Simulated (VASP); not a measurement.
# Band structure of MoS₂, by element

MoS₂, hexagonal, space group P6̄m2 (No. 187); a = 3.184 Å and c = 17.335 Å. Calculated in VASP with the PBEsol functional and spin–orbit coupling (10 × 10 × 2 k-points). The size of the dots shows how much of each state lies on each element, as shares of the weight projected on atoms.

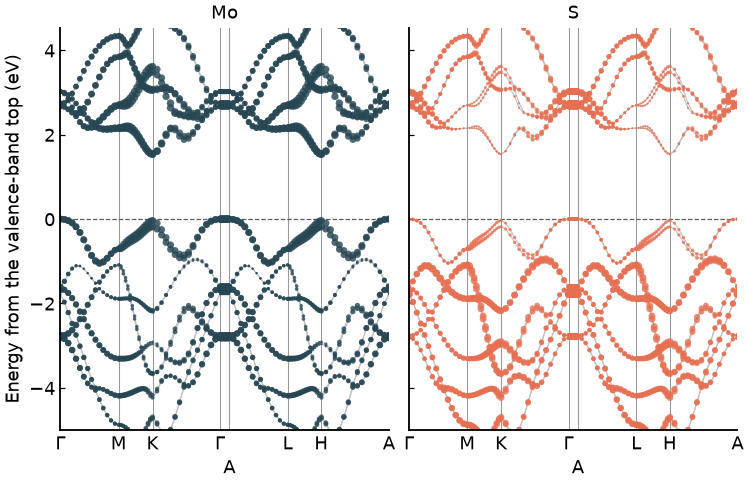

At the valence-band top, at Γ and A, 80 % of the weight lies on Mo and 20 % on S. At the conduction-band bottom, at K and H, 93 % of the weight lies on Mo and 7 % on S. Along this path the valence-band top lies at Γ and A and the conduction-band bottom at K and H. The gap between them is 1.54 eV and indirect; the smallest vertical gap is 1.57 eV, at K and H. Gaps from PBEsol tend to fall short of measured ones, often by a third or more.

Cost of the run (VASP, SCF and bands, PBEsol, spin-orbit, MoS2, 3 atoms, k-mesh 10×10×2, cutoff 400 eV): 6.9 min of wall time on 4 MPI ranks of AMD EPYC 7R43 (Zen 3), shared host.
